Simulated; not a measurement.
# Ba: single points about a listed cell

Aim: see how energy, forces, stress and gap of Ba answer to random distortions, further strains and shifts, swapped elements. Nothing is relaxed unless a step says so.

Computed with an electronic-structure code (DFT PBE, scalar-relativistic, plane waves, PAW, unless a step's input says otherwise).

### Step 1. The system as given

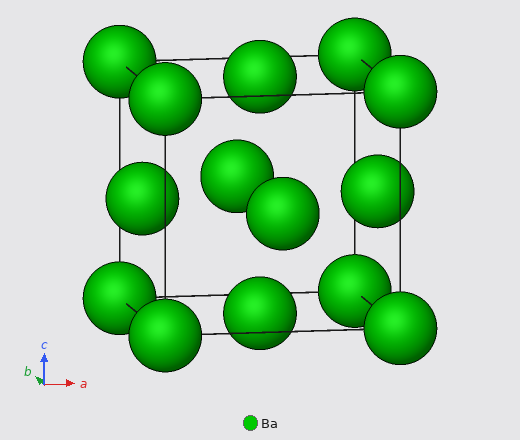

The starting structure, seen slightly off an axis (barium green). Atoms on the faces are drawn again on the opposite ones. The cell drawn here is the conventional one.

Coordinates:

```
CELL_PARAMETERS angstrom
0.00000 3.23267 3.23267
3.23267 0.00000 3.23267
3.23267 3.23267 0.00000
ATOMIC_POSITIONS crystal
Ba 0.00000 0.00000 0.00000
```

The structure comes from the Materials Project (structure only).

### Step 2. One element swapped, cell strained: Ba → Be, first probe

The change: Be takes all sites of Ba, and lengths are scaled by 0.668 as a first guess of the size; strain xx, yy, zz, yz, xz, xy = +3.2, +3.2, +3.2, +0.0, +0.0, +0.0 %.

input.yaml reads:

```yaml
crystal:
  lattice:
    - [0.0, 2.2292045281, 2.2292045281]
    - [2.2292045281, 0.0, 2.2292045281]
    - [2.2292045281, 2.2292045281, 0.0]
  atoms:
    - { symbol: Be, position: [0.0, 0.0, 0.0] }
basis:
  ecutwfc: 420
kpoints:
  mp_grid: { grid: [8, 8, 8] }
hamiltonian:
  xc: pbe
scf:
  occupations: { method: gaussian, width: 0.1 }
output:
  forces: true
  stress: true
  eigenvalues: true
```

The log of the run:

```text
[... 30 lines left out ...]
SCF 1 converged in 6 iterations: F = -90.775962 eV  dr2 = 1.63e-11
SCF converged after 6 iterations
Free energy (F): -90.775962 eV
Harris-Foulkes:  -90.775962 eV  (|F-HF|=4.29e-12)
Internal energy: -90.770853 eV  (E = F + TS)
E sigma→0 (E₀):  -90.773407 eV
Entropy (-TS):   -0.005109 eV (-5.109 meV/atom)
Fermi energy:    0.831708 eV
--- Per-component energies (eV) ---
  E_band       = -2.744664
  E_kinetic    = 11.382875
  E_local      = -2.110220  (includes V_loc(G=0)·N_el)
  E_nonlocal   = 4.259734
  E_hartree    = 0.142821
  E_xc         = -15.636818
  E_vxc        = -15.421524  (∫ρ·V_xc dr)
  E_paw        = -59.193125  (= ΣΔE_a)
  E_vpaw       = -1.141174  (= ΣTr[D̂ρ^β])
  E_aug_tail   = -0.000000  (compensation charges beyond the density's cutoff)
  E_ewald      = -29.616120
  E_smearing   = -0.005109  (= −TS)
  E_closure    = 0.000000  (closes the sum)
  Σ components = -90.775962   (vs F -90.775962, Δ=0.00e0)
--- Forces (eV/Å), atoms counted from 1 ---
  atom   1  Be     0.00000000     0.00000000     0.00000000
  max |Σ_I F_I| component: 7.96e-33 eV/Å
--- Stress (GPa, compression-positive) ---
      -18.925668       0.000000      -0.000000
       -0.000000     -18.925668      -0.000000
       -0.000000      -0.000000     -18.925668
  P = ⅓ Tr σ = -18.9257 GPa (-189.257 kbar)
--- Band table (eV; the first three rows and the last of 29) ---
  k-point 0: bands = ["-5.1287", "9.6356", "9.6356", "9.6356", "17.1820"]
  k-point 1: bands = ["-4.8215", "8.3311", "9.4071", "9.4071", "15.8252"]
  k-point 2: bands = ["-3.9019", "5.4504", "8.9659", "8.9659", "15.5346"]
  k-point 28: bands = ["2.3234", "2.3234", "3.2445", "3.6991", "13.7708"]
```

Run time: 1.1 s. Hardware: 1 thread of an Arm CPU, shared host; peak memory 0.24 GiB.

### Step 3. Substitution of an element, cell strained: Ba → Be

Edit input.yaml of step 2 so:

```diff
@@ -10,3 +10,3 @@
 kpoints:
-  mp_grid: { grid: [8, 8, 8] }
+  mp_grid: { grid: [16, 16, 16] }
 hamiltonian:
@@ -19 +19,2 @@
   eigenvalues: true
+  populations: true
```

The log of the run, cut to the lines that bear on the results:

```text
Warning: RAYON_NUM_THREADS=1 ignored (pool sized by the plan → 1); use --threads N
[...]
Pseudopotentials: kind: paw
Pseudopotential: Be, paw, valence charge 2, recommended cutoff 420 eV (normal), Be.paw
Functional definition: PBE
[...]
Crystal: 1 atoms, lattice volume = 22.155 Å³
Basis set: ecut = 420 eV, 411 PW (Γ), exchange–correlation on 48×48×48 points (8 copies of the dense FFT grid, shifted against one another)
Bands: 5, of which v1, the nominal top of the filled ones, is band 1 counted from 1 (0 counted from 0)
Symmetry: 48 space group operations
Space group: Fm-3m (ITA 225), of the structure as read, at distance tolerance 2.8e-5 Å
k-points: 145 of 4096
[...]
SCF iter   1: F=—  HF=-90.776512 eV  |F-HF|=—  |Δ(HF+E_count)|=         —  Δρ=7.10e-4  dr2=4.19e-5  ethr=1.77e-3  ⟨swp⟩=5.1  Hψ=7087  notcnv=0
[...]
SCF iter   6: F=-90.776602 eV  HF=-90.776602 eV  |F-HF|=4.85e-12  |Δ(HF+E_count)|=  2.07e-10  Δρ=2.68e-7  dr2=2.02e-11  ethr=1.37e-11  ⟨swp⟩=1.0  Hψ=1820  notcnv=0
[...]
SCF converged after 6 iterations
Free energy (F): -90.776602 eV
[...]
E sigma→0 (E₀):  -90.774931 eV
Entropy (-TS):   -0.003343 eV (-3.343 meV/atom)
Fermi energy:    1.057900 eV
[...]
--- Forces (eV/Å), atoms counted from 1 ---
  atom   1  Be    -0.00000000    -0.00000000    -0.00000000
[...]
--- Stress (GPa, compression-positive) ---
      -19.159494      -0.000000       0.000000
       -0.000000     -19.159494       0.000000
        0.000000       0.000000     -19.159494
  P = ⅓ Tr σ = -19.1595 GPa (-191.595 kbar)
--- Band table (eV; the first three rows and the last of 145) ---
  k-point 0: bands = ["-5.1288", "9.6353", "9.6353", "9.6353", "17.1815"]
[...]
--- Löwdin populations: 1 site ---
  site symbol       q [e]
     0     Be      1.3872
  spilling = 0.306386 (of n_electrons = 2.000000)
```

Wall time 3.2 s (1 thread of an Arm CPU, shared host); peak memory 0.26 GiB.

Per atom:

```csv
atom,Löwdin electrons
Be1,1.39
```

The Löwdin counts miss 0.61 of the 2 electrons, which the atomic orbitals do not span, so they are no charges.

### Step 4. Random moves and strain, cell strained

The change: strain xx, yy, zz, yz, xz, xy = -3.4, -4.7, -1.0, -0.3, +3.0, +1.7 %.

input.yaml reads:

```yaml
crystal:
  lattice:
    - [0.1533899544, 3.071645959, 3.1908343177]
    - [3.220639489, 0.0461624562, 3.2980618158]
    - [3.1800695432, 3.1383035114, 0.086732402]
  atoms:
    - { symbol: Ba, position: [0.0, 0.0, 0.0] }
basis:
  ecutwfc: 420
kpoints:
  mp_grid: { grid: [10, 10, 10] }
hamiltonian:
  xc: pbe
scf:
  occupations: { method: gaussian, width: 0.1 }
output:
  forces: true
  stress: true
  eigenvalues: true
```

The log of the run, cut to the lines that bear on the results:

```text
Warning: RAYON_NUM_THREADS=1 ignored (pool sized by the plan → 1); use --threads N
[...]
Pseudopotentials: kind: paw
Pseudopotential: Ba, paw, valence charge 10, recommended cutoff 420 eV (normal), Ba.paw
Functional definition: PBE
[...]
Crystal: 1 atoms, lattice volume = 61.553 Å³
Basis set: ecut = 420 eV, 1213 PW (Γ), exchange–correlation on 60×64×60 points (8 copies of the dense FFT grid, shifted against one another)
Bands: 9, of which v1, the nominal top of the filled ones, is band 5 counted from 1 (4 counted from 0)
Symmetry: 2 space group operations
Space group: P-1 (ITA 2), of the structure as read, at distance tolerance 3.9e-5 Å
k-points: 504 of 1000
[...]
SCF iter   1: F=—  HF=-5949.512993 eV  |F-HF|=—  |Δ(HF+E_count)|=         —  Δρ=1.18e-3  dr2=1.27e-3  ethr=1.77e-3  ⟨swp⟩=7.5  Hψ=44760  notcnv=0
[...]
SCF iter   6: F=-5949.513085 eV  HF=-5949.513085 eV  |F-HF|=1.87e-9  |Δ(HF+E_count)|=   3.97e-8  Δρ=1.77e-6  dr2=1.93e-9  ethr=6.12e-10  ⟨swp⟩=3.3  Hψ=19718  notcnv=0
[...]
SCF converged after 6 iterations
Free energy (F): -5949.513085 eV
[...]
E sigma→0 (E₀):  -5949.508451 eV
Entropy (-TS):   -0.009267 eV (-9.267 meV/atom)
Fermi energy:    6.038020 eV
[...]
--- Forces (eV/Å), atoms counted from 1 ---
  atom   1  Ba     0.00000000     0.00000000     0.00000000
[...]
--- Stress (GPa, compression-positive) ---
        0.420284      -0.369721      -0.544789
       -0.369721       0.336505       0.025095
       -0.544789       0.025095       0.325742
  P = ⅓ Tr σ = 0.3608 GPa (3.608 kbar)
--- Band table (eV; the first three rows and the last of 504) ---
  k-point 0: bands = ["-22.8049", "-7.7653", "-7.7457", "-7.7245", "3.2595", "7.5265", "7.8190", "8.1689", "9.3216"]
[...]
```

Run time: 35 s. Hardware: 1 thread of an Arm CPU, shared host; peak memory 0.54 GiB.

### Step 5. A change within the space group

Against the listed cell: strain xx, yy, zz, yz, xz, xy = +0.9, +0.9, +0.9, +0.0, +0.0, +0.0 %.

input.yaml reads:

```yaml
crystal:
  lattice:
    - [0.0, 3.2630843805, 3.2630843805]
    - [3.2630843805, 0.0, 3.2630843805]
    - [3.2630843805, 3.2630843805, 0.0]
  atoms:
    - { symbol: Ba, position: [0.0, 0.0, 0.0] }
basis:
  ecutwfc: 420
kpoints:
  mp_grid: { grid: [12, 12, 12] }
hamiltonian:
  xc: pbe
scf:
  occupations: { method: gaussian, width: 0.1 }
output:
  forces: true
  stress: true
  eigenvalues: true
  populations: true
```

The log of the run, cut to the lines that bear on the results:

```text
Warning: RAYON_NUM_THREADS=1 ignored (pool sized by the plan → 1); use --threads N
[...]
Pseudopotentials: kind: paw
Pseudopotential: Ba, paw, valence charge 10, recommended cutoff 420 eV (normal), Ba.paw
Functional definition: PBE
[...]
Crystal: 1 atoms, lattice volume = 69.489 Å³
Basis set: ecut = 420 eV, 1363 PW (Γ), exchange–correlation on 64×64×64 points (8 copies of the dense FFT grid, shifted against one another)
Bands: 9, of which v1, the nominal top of the filled ones, is band 5 counted from 1 (4 counted from 0)
Symmetry: 48 space group operations
Space group: Fm-3m (ITA 225), of the structure as read, at distance tolerance 4.1e-5 Å
k-points: 72 of 1728
[...]
SCF iter   1: F=—  HF=-5949.516376 eV  |F-HF|=—  |Δ(HF+E_count)|=         —  Δρ=1.04e-3  dr2=1.05e-3  ethr=1.77e-3  ⟨swp⟩=7.4  Hψ=6290  notcnv=0
[...]
SCF iter   6: F=-5949.516406 eV  HF=-5949.516406 eV  |F-HF|=6.89e-10  |Δ(HF+E_count)|=   6.46e-8  Δρ=1.50e-6  dr2=2.30e-9  ethr=7.64e-10  ⟨swp⟩=3.1  Hψ=2762  notcnv=0
[...]
SCF converged after 6 iterations
Free energy (F): -5949.516406 eV
[...]
E sigma→0 (E₀):  -5949.511928 eV
Entropy (-TS):   -0.008956 eV (-8.956 meV/atom)
Fermi energy:    5.206826 eV
[...]
--- Forces (eV/Å), atoms counted from 1 ---
  atom   1  Ba    -0.00000000    -0.00000000     0.00000000
[...]
--- Stress (GPa, compression-positive) ---
       -0.607727       0.000000      -0.000000
       -0.000000      -0.607727       0.000000
        0.000000      -0.000000      -0.607727
  P = ⅓ Tr σ = -0.6077 GPa (-6.077 kbar)
--- Band table (eV; the first three rows and the last of 72) ---
  k-point 0: bands = ["-23.8938", "-8.8947", "-8.8947", "-8.8947", "2.4443", "6.8427", "6.8427", "6.8427", "8.2360"]
[...]
--- Löwdin populations: 1 site ---
  site symbol       q [e]
     0     Ba      9.4627
  spilling = 0.053730 (of n_electrons = 10.000000)
```

Run time: 7.8 s. Hardware: 1 thread of an Arm CPU, shared host; peak memory 0.33 GiB.

Site by site:

```csv
atom,Löwdin electrons
Ba1,9.46
```

The Löwdin counts miss 0.54 of the 10 electrons, which the atomic orbitals do not span, so they are no charges.

### Step 6. A change within a subgroup

What differs from the listed cell: strain xx, yy, zz, yz, xz, xy = +4.2, +1.2, +4.2, +0.0, +0.0, +0.0 %.

input.yaml reads:

```yaml
crystal:
  lattice:
    - [0.0, 3.2719095559, 3.368889506]
    - [3.368889506, 0.0, 3.368889506]
    - [3.368889506, 3.2719095559, 0.0]
  atoms:
    - { symbol: Ba, position: [0.0, 0.0, 0.0] }
basis:
  ecutwfc: 420
kpoints:
  mp_grid: { grid: [10, 10, 10] }
hamiltonian:
  xc: pbe
scf:
  occupations: { method: gaussian, width: 0.1 }
output:
  forces: true
  stress: true
  eigenvalues: true
  populations: true
```

The log of the run, cut to the lines that bear on the results:

```text
Warning: RAYON_NUM_THREADS=1 ignored (pool sized by the plan → 1); use --threads N
[...]
Pseudopotentials: kind: paw
Pseudopotential: Ba, paw, valence charge 10, recommended cutoff 420 eV (normal), Ba.paw
Functional definition: PBE
[...]
Crystal: 1 atoms, lattice volume = 74.269 Å³
Basis set: ecut = 420 eV, 1451 PW (Γ), exchange–correlation on 64×64×64 points (8 copies of the dense FFT grid, shifted against one another)
Bands: 9, of which v1, the nominal top of the filled ones, is band 5 counted from 1 (4 counted from 0)
Symmetry: 16 space group operations
Space group: I4/mmm (ITA 139), of the structure as read, at distance tolerance 4.2e-5 Å
k-points: 102 of 1000
[...]
SCF iter   1: F=—  HF=-5949.493195 eV  |F-HF|=—  |Δ(HF+E_count)|=         —  Δρ=1.07e-3  dr2=1.03e-3  ethr=1.77e-3  ⟨swp⟩=7.8  Hψ=9071  notcnv=0
[...]
SCF iter   6: F=-5949.493385 eV  HF=-5949.493385 eV  |F-HF|=1.23e-9  |Δ(HF+E_count)|=   1.11e-7  Δρ=2.07e-6  dr2=3.89e-9  ethr=1.00e-9  ⟨swp⟩=5.6  Hψ=5235  notcnv=0
[...]
SCF converged after 6 iterations
Free energy (F): -5949.493385 eV
[...]
E sigma→0 (E₀):  -5949.489623 eV
Entropy (-TS):   -0.007525 eV (-7.525 meV/atom)
Fermi energy:    4.756518 eV
[...]
--- Forces (eV/Å), atoms counted from 1 ---
  atom   1  Ba     0.00000000     0.00000000     0.00000000
[...]
--- Stress (GPa, compression-positive) ---
       -0.990374       0.000000       0.000000
        0.000000      -0.955427       0.000000
        0.000000       0.000000      -0.990374
  P = ⅓ Tr σ = -0.9787 GPa (-9.787 kbar)
--- Band table (eV; the first three rows and the last of 102) ---
  k-point 0: bands = ["-24.4679", "-9.4895", "-9.4895", "-9.4889", "2.0494", "6.2857", "6.2857", "6.4208", "7.5027"]
[...]
--- Löwdin populations: 1 site ---
  site symbol       q [e]
     0     Ba      9.4931
  spilling = 0.050689 (of n_electrons = 10.000000)
```

Run time: 12 s. Hardware: 1 thread of an Arm CPU, shared host; peak memory 0.35 GiB.

Per atom:

```csv
atom,Löwdin electrons
Ba1,9.49
```

The Löwdin counts miss 0.51 of the 10 electrons, which the atomic orbitals do not span, so they are no charges.

[end of part 1 of 2]
